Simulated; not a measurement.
# VCl2O with a Cl vacancy: spectral function in the small cell's zone

Wanted: the spectral function A(k,E) of VCl2O with a Cl vacancy along the parent's path.

Method: DFT, PBEsol+U, plane-wave PAW, default files, scalar-relativistic.

## Step 1: The host crystal

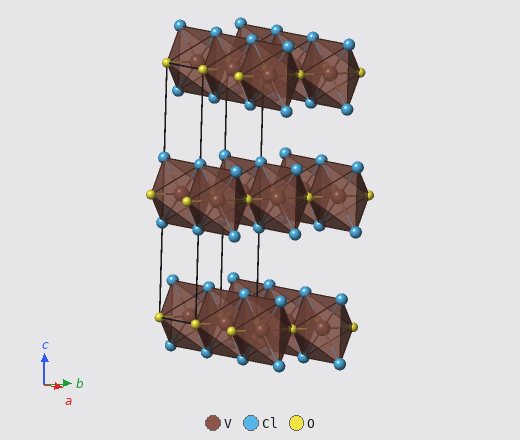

The starting structure, seen slightly off an axis (vanadium brown, chlorine blue, oxygen yellow). 2×2×1 cells are drawn. This picture shows the conventional cell, with its axes. Some periodic images of atoms are drawn too.

## Step 2: The host crystal

The perfect host is the reference for the supercell.

input.yaml

```yaml
crystal:
  lattice:
    - [-1.758944, 1.82108, 6.544549]
    - [1.758944, -1.82108, 6.544549]
    - [1.758944, 1.82108, -6.544549]
  atoms:
    - { symbol: V, position: [0.5, 0.0, 0.5], spin: 2.0 }
    - { symbol: Cl, position: [0.372818, 0.372818, 0.0] }
    - { symbol: Cl, position: [0.627182, 0.627182, 0.0] }
    - { symbol: O, position: [0.0, 0.0, 0.0] }
magnetization:
  spin_polarized: true
kpoints:
  mp_grid: { grid: [10, 10, 10] }
scf:
  occupations: { method: fermi_dirac, width: 0.02 }
  n_extra_bands: 4
hamiltonian:
  xc: pbesol
  pseudopotentials: { kind: paw }
  hubbard: [{ species: V, l: d, u_eff: 3.25 }]
output:
  forces: true
  stress: true
```

Run with:

```sh
> dft run input.yaml --threads 8 --pin off --max-ram 12288MiB --backend cpu --events-out ev --progress --plain --runs-dir out
```

Numbers of over 12 decimals in the logs are rounded to 6 here.

Output:

```text
Warning: the band count 21 (scf.n_extra_bands) hosts the net moment |M| = 2.0000 μB (N_el = 33) but caps the reachable moment at 2·n_bands − N_el = 9.0000 μB, below the 22 bands that the automatic rule leaves for it — a moment growing past the seed, or the majority channel's smearing tail, pins there with fewer empty majority states than that count leaves; raise or omit scf.n_extra_bands unless the cap is intended
basis.fft_grid_basis auto: the FFT boxes are laid along the combinations [[1, 0, 1], [0, 1, 1], [0, 0, 1]] of the cell's own vectors, 3.642, 3.518 and 7.017 Å long. The dense box has 25×24×48 points. Along the cell's own vectors, as sized, it would have 48×48×48, 3.84 times as many. Of the 8 symmetry operations that the crystal satisfies within crystal.symmetry.tolerance (time reversal apart; of a slab, those that ke [...]
V: projections on atomic orbitals take those of the free atom [Ne] 3s2 3p6 3d3 4s2, of charge +0.00 (hamiltonian.pseudopotentials.projection_atoms); the dataset's partial waves leave at most 5.8e-7 of an orbital's norm unspanned inside its sphere
Cl: projections on atomic orbitals take those of the free atom [Ne] 3s2 3p5, of charge +0.00 (hamiltonian.pseudopotentials.projection_atoms); the dataset's partial waves leave at most 2.1e-7 of an orbital's norm unspanned inside its sphere
O: projections on atomic orbitals take those of the free atom [He] 2s2 2p4, of charge +0.00 (hamiltonian.pseudopotentials.projection_atoms); the dataset's partial waves leave at most 1.9e-8 of an orbital's norm unspanned inside its sphere
scf.n_extra_bands = 4 over 17 filled bands (N_el = 33.0): the run solves 21 bands
Engine: dft, aarch64-unknown-linux-gnu
Pseudopotentials: kind: paw
Pseudopotential: V, paw, valence charge 13, recommended cutoff 420 eV (normal), V.paw
Pseudopotential: Cl, paw, valence charge 7, recommended cutoff 420 eV (normal), Cl.paw
Pseudopotential: O, paw, valence charge 6, recommended cutoff 420 eV (normal), O.paw
Functional definition: PBEsol
  exchange = pbesol_x
  correlation = pbesol_c
Crystal: 4 atoms, lattice volume = 83.853 Å³
Basis set: ecut = 420 eV, 1639 PW (Γ), FFT grids on a1+a3, a2+a3, a3, exchange–correlation on 50×48×96 points (8 copies of the dense FFT grid, shifted against one another)
Bands: 21, of which v1, the nominal top of the filled ones, is band 17 counted from 1 (16 counted from 0)
Symmetry: 8 space group operations
Space group: Immm (ITA 71), of the structure as read, at distance tolerance 4.4e-5 Å
Magnetic group: BNS 71.533 (UNI 631), of the structure as read, at distance tolerance 4.4e-5 Å
k-points: 171 of 1000
Non-local potential: V, projectors of the file, l = 0: 3, l = 1: 2, l = 2: 3, l = 3: 1
Non-local potential: Cl, projectors of the file, l = 0: 2, l = 1: 2, l = 2: 2
Non-local potential: O, projectors of the file, l = 0: 2, l = 1: 2, l = 2: 1
PAW form: soft (Blöchl's): semilocal exchange-correlation on the pseudo side does not see the compensation charge
PAW frozen core: V, regenerated for the run's functional, and the local potential with it (the file was generated under x = pbe(κ = 0.804, μ = 0.219515), c = pbe(β = 0.066725))
PAW frozen core: Cl, regenerated for the run's functional, and the local potential with it (the file was generated under x = pbe(κ = 0.804, μ = 0.219515), c = pbe(β = 0.066725))
PAW frozen core: O, regenerated for the run's functional, and the local potential with it (the file was generated under x = pbe(κ = 0.804, μ = 0.219515), c = pbe(β = 0.066725))
PAW one-centre angular grid: V, 590 points (default); XC on 64 Gauss nodes
PAW one-centre angular grid: Cl, 110 points (default); XC on 64 Gauss nodes
PAW one-centre angular grid: O, 110 points (default); XC on 64 Gauss nodes
Initial density: superposition of atomic densities (chi_scale 0.1, normalization cell, long waves kept (reshape's long-wave potential 0.11 eV rms))
Starting moments: Σ|m| = 2 μB on 1 of 4 sites
Initial wavefunctions: pseudopotential atomic-orbital guess
Functional: x = pbesol(κ = 0.804, μ = 0.123457), c = pbesol(β = 0.046)
SCF iter   1: F=—  HF=-5568.813942 eV  |F-HF|=—  |Δ(HF+E_count)|=         —  Δρ=4.45e-2 (↑4.45e-2 ↓3.80e-2)  dr2=8.94e0  dr2_m=3.49e-1  M=1.054 μB ∫|m|=2.828 μB  β_m=0.30  ethr=3.10e-3  ⟨swp⟩=6.4  Hψ=33725  notcnv=0
preconditioner: auto → Kerker (q_TF=auto, 2.336 Å⁻¹)  [metal: Δε(μ)=0.003 eV  Ē_g=7.841 eV  σ=0.020 eV  W_gap=0.04  n_scr=20 (ndim 8)  ℏωp=20.3 eV  f_vac=0.137  D(μ)=2.35/eV (n_scr^D=16)]
spin=Collinear: Kerker preconditioning applied to the charge; magnetization (m = ρ↑ − ρ↓) channel mixes plain (no charge-response kernel on spin).
SCF iter   2: F=—  HF=-5568.465692 eV  |F-HF|=—  |Δ(HF+E_count)|=   3.48e-1  Δρ=3.39e-2 (↑3.39e-2 ↓2.18e-2)  dr2=1.28e0  dr2_m=3.86e-1  M=1.000 μB ∫|m|=2.154 μB  β_m=0.30  ethr=3.10e-3  ⟨swp⟩=3.7  Hψ=17209  notcnv=0  defer=171
SCF iter   3: F=—  HF=-5568.573045 eV  |F-HF|=—  |Δ(HF+E_count)|=   1.07e-1  Δρ=2.26e-2 (↑2.26e-2 ↓1.60e-2)  dr2=7.15e-1  dr2_m=1.98e-1  M=1.000 μB ∫|m|=2.185 μB  β_m=0.30  ethr=3.10e-3  ⟨swp⟩=2.0  Hψ=9463  notcnv=0  defer=171
SCF iter   4: F=—  HF=-5568.587559 eV  |F-HF|=—  |Δ(HF+E_count)|=   1.45e-2  Δρ=1.41e-2 (↑1.41e-2 ↓1.23e-2)  dr2=1.72e-1  dr2_m=1.18e-1  M=1.000 μB ∫|m|=2.102 μB  β_m=0.30  ethr=2.17e-3  ⟨swp⟩=2.1  Hψ=11451  notcnv=0  defer=171
SCF iter   5: F=—  HF=-5568.647033 eV  |F-HF|=—  |Δ(HF+E_count)|=   5.95e-2  Δρ=1.14e-2 (↑1.14e-2 ↓1.02e-2)  dr2=5.90e-2  dr2_m=8.15e-2  M=1.000 μB ∫|m|=1.984 μB  β_m=0.30  ethr=5.22e-4  ⟨swp⟩=2.2  Hψ=11089  notcnv=0  defer=171
SCF iter   6: F=—  HF=-5568.698611 eV  |F-HF|=—  |Δ(HF+E_count)|=   5.16e-2  Δρ=9.43e-3 (↑5.69e-3 ↓9.43e-3)  dr2=4.59e-2  dr2_m=3.89e-2  M=1.000 μB ∫|m|=1.982 μB  β_m=1.00  ethr=1.79e-4  ⟨swp⟩=2.1  Hψ=11699  notcnv=0  defer=171
SCF iter   7: F=—  HF=-5568.733453 eV  |F-HF|=—  |Δ(HF+E_count)|=   3.48e-2  Δρ=2.58e-3 (↑1.62e-3 ↓2.58e-3)  dr2=8.89e-3  dr2_m=2.24e-3  M=1.000 μB ∫|m|=1.901 μB  β_m=0.30  ethr=1.39e-4  ⟨swp⟩=3.1  Hψ=14174  notcnv=0  defer=171
SCF iter   8: F=—  HF=-5568.753553 eV  |F-HF|=—  |Δ(HF+E_count)|=   2.01e-2  Δρ=2.39e-3 (↑2.39e-3 ↓2.19e-3)  dr2=2.20e-3  dr2_m=3.58e-3  M=1.000 μB ∫|m|=1.850 μB  β_m=0.30  ethr=2.69e-5  ⟨swp⟩=2.1  Hψ=11823  notcnv=0  defer=171
Mixer restart at iter 8: flushing history
spin-set hold released at iteration 8 (site moments contracting): the magnetisation degrees of freedom join the quasi-Newton model from the next iteration; the mixer history was flushed
SCF iter   9: F=—  HF=-5568.763978 eV  |F-HF|=—  |Δ(HF+E_count)|=   1.04e-2  Δρ=3.00e-3 (↑3.00e-3 ↓1.86e-3)  dr2=2.68e-3  dr2_m=4.40e-3  M=1.000 μB ∫|m|=1.806 μB  β_m=0.65  ethr=6.66e-6  ⟨swp⟩=1.8  Hψ=9282  notcnv=0  defer=171
SCF iter  10: F=—  HF=-5568.783131 eV  |F-HF|=—  |Δ(HF+E_count)|=   1.92e-2  Δρ=3.35e-3 (↑7.74e-4 ↓3.35e-3)  dr2=1.19e-2  dr2_m=1.61e-3  M=1.000 μB ∫|m|=1.697 μB  β_m=0.63  ethr=6.66e-6  ⟨swp⟩=2.5  Hψ=15595  notcnv=0  defer=171
SCF iter  11: F=—  HF=-5568.784815 eV  |F-HF|=—  |Δ(HF+E_count)|=   1.68e-3  Δρ=1.91e-3 (↑1.91e-3 ↓1.07e-3)  dr2=9.27e-4  dr2_m=1.67e-3  M=1.000 μB ∫|m|=1.607 μB  β_m=0.82  ethr=6.66e-6  ⟨swp⟩=2.1  Hψ=14889  notcnv=0  defer=171
SCF iter  12: F=—  HF=-5568.786139 eV  |F-HF|=—  |Δ(HF+E_count)|=   1.32e-3  Δρ=4.46e-4 (↑4.46e-4 ↓3.81e-4)  dr2=1.95e-4  dr2_m=9.33e-5  M=1.000 μB ∫|m|=1.553 μB  β_m=0.80  ethr=2.81e-6  ⟨swp⟩=2.1  Hψ=13753  notcnv=0  defer=171
SCF iter  13: F=—  HF=-5568.786211 eV  |F-HF|=—  |Δ(HF+E_count)|=   7.18e-5  Δρ=1.84e-4 (↑1.03e-4 ↓1.84e-4)  dr2=1.84e-5  dr2_m=1.18e-5  M=1.000 μB ∫|m|=1.537 μB  β_m=0.84  ethr=5.92e-7  ⟨swp⟩=2.0  Hψ=13420  notcnv=0  defer=171
SCF iter  14: F=—  HF=-5568.786226 eV  |F-HF|=—  |Δ(HF+E_count)|=   1.53e-5  Δρ=7.59e-5 (↑7.59e-5 ↓3.52e-5)  dr2=8.43e-6  dr2_m=1.41e-6  M=1.000 μB ∫|m|=1.530 μB  β_m=0.92  ethr=5.57e-8  ⟨swp⟩=2.0  Hψ=11303  notcnv=0  defer=171
SCF iter  15: F=—  HF=-5568.786227 eV  |F-HF|=—  |Δ(HF+E_count)|=   1.06e-6  Δρ=1.14e-5 (↑1.14e-5 ↓7.94e-6)  dr2=1.11e-6  dr2_m=2.59e-8  M=1.000 μB ∫|m|=1.529 μB  β_m=0.96  ethr=2.56e-8  ⟨swp⟩=2.0  Hψ=11705  notcnv=0  defer=171
SCF iter  16: F=—  HF=-5568.786227 eV  |F-HF|=—  |Δ(HF+E_count)|=   4.22e-8  Δρ=1.07e-5 (↑1.07e-5 ↓4.80e-6)  dr2=4.59e-7  dr2_m=1.30e-8  M=1.000 μB ∫|m|=1.529 μB  β_m=0.98  ethr=3.37e-9  ⟨swp⟩=1.8  Hψ=9185  notcnv=0  defer=171
SCF iter  17: F=-5568.786227 eV  HF=-5568.786227 eV  |F-HF|=2.02e-10  |Δ(HF+E_count)|=   3.85e-8  Δρ=2.84e-6 (↑2.84e-6 ↓2.36e-6)  dr2=2.77e-8  dr2_m=1.35e-9  M=1.000 μB ∫|m|=1.529 μB  ethr=3.03e-10  ⟨swp⟩=2.8  Hψ=24503  notcnv=0
SCF 1 converged in 17 iterations: F = -5568.786227 eV  dr2 = 2.77e-8
  greatest PAW one-centre occupation: 1.000 electrons in one spin orbital (limit 2), on the V atom at site 0 (counted from 0), in its partial waves of l = 0
SCF converged after 17 iterations
Magnetization: 1.0000 μB (17.0000 up, 16.0000 down)
Absolute magnetization: 1.5291 μB (∫|ρ↑−ρ↓|, with the PAW one-centre terms)
Spin contamination: 0.0423 ħ² per cell (⟨S²⟩ above its minimum at these occupations)
Per-site moments (μB) at R_I (Å): [(0.876599, 0.7511955), (-0.037309, 0.998991), (-0.037309, 0.998991), (-0.146319, 0.7511955)]
Free energy (F): -5568.786227 eV
Harris-Foulkes:  -5568.786227 eV  (|F-HF|=2.02e-10)
Internal energy: -5568.786227 eV  (E = F + TS)
E sigma→0 (E₀):  -5568.786227 eV
Fermi energy:    3.008226 eV
--- Per-component energies (eV) ---
  E_band       = -400.154743
  E_kinetic    = 825.071301
  E_local      = -3425.042224  (includes V_loc(G=0)·N_el)
  E_nonlocal   = 58.069996
  E_hartree    = 1430.190100
  E_xc         = -411.277729
  E_vxc        = -497.016952  (∫ρ·V_xc dr)
  E_hubbard    = 2.666481  (on-site DFT+U / exact-exchange correction)
  E_vhub       = 0.002048  (the Hubbard potential's part of the band-sum identity)
  E_paw        = -2518.745691  (= ΣΔE_a)
  E_vpaw       = -221.621875  (= ΣTr[D̂ρ^β])
  E_aug_tail   = 0.002840  (compensation charges beyond the density's cutoff)
  E_ewald      = -1530.063133
  E_core_change = 0.341831  (= ΣΔE_core)
  E_smearing   = -0.000000  (= −TS)
  E_closure    = -0.000000  (closes the sum)
  Σ components = -5568.786227   (vs F -5568.786227, Δ=0.00e0)
--- Forces (eV/Å), atoms counted from 1 ---
  atom   1  V     -0.00000000     0.00000000     0.00000000
  atom   2  Cl     0.00000000     0.00000000     0.36521172
  atom   3  Cl    -0.00000000     0.00000000    -0.36521172
  atom   4  O     -0.00000000     0.00000000     0.00000000
  max |Σ_I F_I| component: 5.57e-29 eV/Å
--- Stress (GPa, compression-positive) ---
       -2.838911       0.000000       0.000000
        0.000000      -6.411019      -0.000000
        0.000000      -0.000000      -2.429806
  P = ⅓ Tr σ = -3.8932 GPa (-38.932 kbar)
Occupation matrices written to <dir>
```

It took 6.4 s on 8 threads of Arm Neoverse V2, shared host; peak memory 0.98 GiB; 47 s of CPU time.

Numbers from this step:

```
free energy            : -5568.7862 eV
Fermi energy           : 3.008 eV
gap by band count      : 0.8776 eV
magnetization          : 1.0000 μB
absolute magnetization : 1.529 μB
site moments           : 0.8766, -0.03731, -0.03731, -0.1463 μB
symmetry operations    : 8
pressure               : -3.893 GPa
```

At this lattice the functional leaves a pressure of -3.9 GPa, which narrows the bands against the functional's own equilibrium.

The run ends at a pressure of -3.89 GPa, with forces up to 0.37 eV/Å.

## Step 3: Relaxing the atoms

System of this step: V4Cl7O4. The cell holds 15 atoms: 4 V, 7 Cl and 4 O. Cell: a = 5.064 Å, b = 8.602 Å, c = 8.602 Å, α = 99.1°, β = 74.1°, γ = 74.1°. It derives from VCl2O. How the cell was made: vacancy; removed: Cl. Nearest the centre at fractional (0.250, 0.877, 0.623): V4 at 2.42 Å, V1 at 2.42 Å, O14 at 3.03 Å, O15 at 3.03 Å, O12 at 3.03 Å, Cl6 at 3.33 Å, Cl10 at 3.52 Å, Cl9 at 3.52 Å.

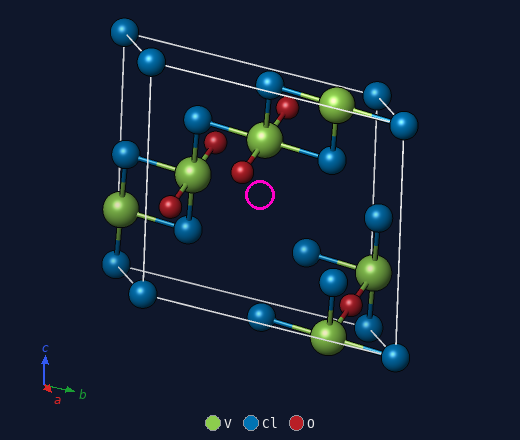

The cell of this step (vanadium green, chlorine blue, oxygen red). A ring marks the centre wherever it is empty. Bonds to atoms that aren't drawn are left out. Some periodic images of atoms are drawn too.

Atoms near a foreign or missing neighbour move off the ideal sites, so they are relaxed first.

input.yaml

```yaml
crystal:
  lattice:
    - [3.517888, 3.64216, 0.0]
    - [5.276832, -1.82108, 6.544549]
    - [5.276832, -1.82108, -6.544549]
  atoms:
    - { symbol: V, position: [0.375, 0.875, 0.875], spin: 2.0 }
    - { symbol: V, position: [0.625, 0.125, 0.125], spin: 2.0 }
    - { symbol: V, position: [0.875, 0.375, 0.375], spin: 2.0 }
    - { symbol: V, position: [0.125, 0.625, 0.625], spin: 2.0 }
    - { symbol: Cl, position: [0.0, 0.372818, 0.627182] }
    - { symbol: Cl, position: [0.25, 0.622818, 0.877182] }
    - { symbol: Cl, position: [0.5, 0.872818, 0.127182] }
    - { symbol: Cl, position: [0.75, 0.122818, 0.377182] }
    - { symbol: Cl, position: [0.0, 0.627182, 0.372818] }
    - { symbol: Cl, position: [0.5, 0.127182, 0.872818] }
    - { symbol: Cl, position: [0.75, 0.377182, 0.122818] }
    - { symbol: O, position: [0.0, 0.0, 0.0] }
    - { symbol: O, position: [0.25, 0.25, 0.25] }
    - { symbol: O, position: [0.5, 0.5, 0.5] }
    - { symbol: O, position: [0.75, 0.75, 0.75] }
magnetization:
  spin_polarized: true
kpoints:
  mp_grid: { grid: [6, 4, 4] }
scf:
  occupations: { method: fermi_dirac, width: 0.02 }
  n_extra_bands: 13
hamiltonian:
  xc: pbesol
  pseudopotentials: { kind: paw }
  hubbard: [{ species: V, l: d, u_eff: 3.25 }]
output:
  forces: true
relax:
  f_tol: 0.04
  max_steps: 40
```

Output:

```text
Warning: the band count 76 (scf.n_extra_bands) hosts the net moment |M| = 8.0000 μB (N_el = 125) but caps the reachable moment at 2·n_bands − N_el = 27.0000 μB, below the 82 bands that the automatic rule leaves for it — a moment growing past the seed, or the majority channel's smearing tail, pins there with fewer empty majority states than that count leaves; raise or omit scf.n_extra_bands unless the cap is intended
V: projections on atomic orbitals take those of the free atom [Ne] 3s2 3p6 3d3 4s2, of charge +0.00 (hamiltonian.pseudopotentials.projection_atoms); the dataset's partial waves leave at most 5.8e-7 of an orbital's norm unspanned inside its sphere
Cl: projections on atomic orbitals take those of the free atom [Ne] 3s2 3p5, of charge +0.00 (hamiltonian.pseudopotentials.projection_atoms); the dataset's partial waves leave at most 2.1e-7 of an orbital's norm unspanned inside its sphere
O: projections on atomic orbitals take those of the free atom [He] 2s2 2p4, of charge +0.00 (hamiltonian.pseudopotentials.projection_atoms); the dataset's partial waves leave at most 1.9e-8 of an orbital's norm unspanned inside its sphere
scf.n_extra_bands = 13 over 63 filled bands (N_el = 125.0): the run solves 76 bands
Engine: dft, aarch64-unknown-linux-gnu
Pseudopotentials: kind: paw
Pseudopotential: V, paw, valence charge 13, recommended cutoff 420 eV (normal), V.paw
Pseudopotential: Cl, paw, valence charge 7, recommended cutoff 420 eV (normal), Cl.paw
Pseudopotential: O, paw, valence charge 6, recommended cutoff 420 eV (normal), O.paw
Functional definition: PBEsol
  exchange = pbesol_x
  correlation = pbesol_c
Crystal: 15 atoms, lattice volume = 335.414 Å³
Basis set: ecut = 420 eV, 6569 PW (Γ), exchange–correlation on 72×120×120 points (8 copies of the dense FFT grid, shifted against one another)
Bands: 76, of which v1, the nominal top of the filled ones, is band 63 counted from 1 (62 counted from 0)
Symmetry: 2 space group operations
Space group: C2 (ITA 5), of the structure as read, at distance tolerance 6.9e-5 Å
Magnetic group: BNS 5.13 (UNI 20), of the structure as read, at distance tolerance 6.9e-5 Å
k-points: 34 of 96 (time reversal used)
Non-local potential: V, projectors of the file, l = 0: 3, l = 1: 2, l = 2: 3, l = 3: 1
Non-local potential: Cl, projectors of the file, l = 0: 2, l = 1: 2, l = 2: 2
Non-local potential: O, projectors of the file, l = 0: 2, l = 1: 2, l = 2: 1
PAW form: soft (Blöchl's): semilocal exchange-correlation on the pseudo side does not see the compensation charge
PAW frozen core: V, regenerated for the run's functional, and the local potential with it (the file was generated under x = pbe(κ = 0.804, μ = 0.219515), c = pbe(β = 0.066725))
[...]
Mixer restart at iter 40: flushing history
SCF iter  41: F=—  HF=-21212.293838 eV  |F-HF|=—  |Δ(HF+E_count)|=         —  Δρ=8.87e-5 (↑8.87e-5 ↓5.37e-5)  dr2=2.06e-5  dr2_m=1.06e-5  M=5.000 μB ∫|m|=7.566 μB  β_m=0.25  ethr=1.14e-8  ⟨swp⟩=3.6  Hψ=9294  notcnv=0  defer=330
SCF iter  42: F=—  HF=-21212.293847 eV  |F-HF|=—  |Δ(HF+E_count)|=   8.96e-6  Δρ=8.81e-5 (↑8.81e-5 ↓4.44e-5)  dr2=2.19e-5  dr2_m=9.70e-6  M=5.000 μB ∫|m|=7.565 μB  β_m=0.33  ethr=1.14e-8  ⟨swp⟩=2.1  Hψ=8335  notcnv=0  defer=330
SCF iter  43: F=—  HF=-21212.293901 eV  |F-HF|=—  |Δ(HF+E_count)|=         —  Δρ=1.01e-4 (↑1.01e-4 ↓4.22e-5)  dr2=9.70e-6  dr2_m=1.23e-5  M=5.000 μB ∫|m|=7.564 μB  β_m=1.00  ethr=1.14e-8  ⟨swp⟩=2.2  Hψ=7537  notcnv=0  defer=330
Mixer restart at iter 43: flushing history
SCF iter  44: F=—  HF=-21211.253376 eV  |F-HF|=—  |Δ(HF+E_count)|=         —  Δρ=8.13e-3 (↑8.13e-3 ↓4.11e-5)  dr2=3.33e-1  dr2_m=5.04e-2  M=5.000 μB ∫|m|=8.085 μB  ethr=4.00e-5  ⟨swp⟩=3.1  Hψ=8411  notcnv=0  defer=372
Mixer restart at iter 44: flushing history
SCF iter  45: F=—  HF=-21212.293860 eV  |F-HF|=—  |Δ(HF+E_count)|=         —  Δρ=7.96e-5 (↑7.96e-5 ↓4.37e-5)  dr2=4.23e-5  dr2_m=6.18e-6  M=5.000 μB ∫|m|=7.564 μB  β_m=0.33  ethr=7.76e-9  ⟨swp⟩=3.0  Hψ=8993  notcnv=0  defer=330
SCF iter  46: F=—  HF=-21212.293880 eV  |F-HF|=—  |Δ(HF+E_count)|=   2.09e-5  Δρ=1.32e-4 (↑1.32e-4 ↓4.90e-5)  dr2=1.58e-4  dr2_m=1.02e-5  M=5.000 μB ∫|m|=7.564 μB  β_m=0.25  ethr=7.76e-9  ⟨swp⟩=2.9  Hψ=11356  notcnv=0  defer=330  recentre
SCF iter  47: F=-21212.293875 eV  HF=-21212.293866 eV  |F-HF|=8.82e-6  |Δ(HF+E_count)|=   1.45e-5  Δρ=5.47e-5 (↑5.47e-5 ↓2.93e-5)  dr2=4.35e-6  dr2_m=4.23e-6  M=5.000 μB ∫|m|=7.564 μB  ethr=7.76e-9  ⟨swp⟩=2.0  Hψ=16348  notcnv=0
SCF 1 converged in 47 iterations: F = -21212.293875 eV  dr2 = 4.35e-6
[... from here on, the SCF cycles and remarks between the steps are left out, and one step in 5 is shown ...]
relax step   1: F+E_penalty+E_count = -21212.29387477 eV  Δ(F+E_penalty+E_count) = +0.000e0 eV  max|allowed force component| = 1.621e0 eV/Å  Δτ_max = 0.0000 Å  (47 SCF iters, dr2 threshold 4.00e-5 eV, accepted)
relax step   2: F+E_penalty+E_count = -21212.70614005 eV  Δ(F+E_penalty+E_count) = -4.123e-1 eV  max|allowed force component| = 3.980e-1 eV/Å  Δτ_max = 0.1943 Å  (13 SCF iters, dr2 threshold 1.00e-4 eV, accepted)
relax step   5: F+E_penalty+E_count = -21212.85974367 eV  Δ(F+E_penalty+E_count) = -6.279e-2 eV  max|allowed force component| = 1.384e0 eV/Å  Δτ_max = 0.0326 Å  (14 SCF iters, dr2 threshold 1.00e-4 eV, accepted)
relax step  10: F+E_penalty+E_count = -21213.07701703 eV  Δ(F+E_penalty+E_count) = -1.499e-3 eV  max|allowed force component| = 8.008e-2 eV/Å  Δτ_max = 0.0294 Å  (11 SCF iters, accepted)
relax step  15: F+E_penalty+E_count = -21213.13782821 eV  Δ(F+E_penalty+E_count) = -2.336e-2 eV  max|allowed force component| = 6.267e-1 eV/Å  Δτ_max = 0.0395 Å  (17 SCF iters, accepted)
relax step  18: F+E_penalty+E_count = -21213.18892615 eV  Δ(F+E_penalty+E_count) = -1.431e-2 eV  max|allowed force component| = 4.017e-1 eV/Å  Δτ_max = 0.0423 Å  (21 SCF iters, accepted)
[...]
spin=Collinear: Resta preconditioning applied to the charge; magnetization (m = ρ↑ − ρ↓) channel mixes plain (no charge-response kernel on spin).
[...]
[key lines of the parts left out:]
SCF converged after 9 iterations
Magnetization: 5.0000 μB (65.0000 up, 60.0000 down)
Free energy (F): -21213.077785 eV
Fermi energy:    3.271951 eV
```

Wall time 29 min (8 threads); peak memory 6.3 GiB.

The run was cut off at its time limit.

[end of part 1 of 3]

[Logs are printed without paths, hosts, clocks, repeated set-up lines and the standing remarks that a program may print on its own settings, such as how far it seeks lower states.]

[Hosts, paths, dates, database ids (printed as entryN), source tags and the programs' standing remarks are cut or masked in the printed files.]

[Maps of the electrostatic potential energy from the program leave out the sawtooth potential of an applied field or a dipole correction, so their vacuum need not be flat; work functions include it.]
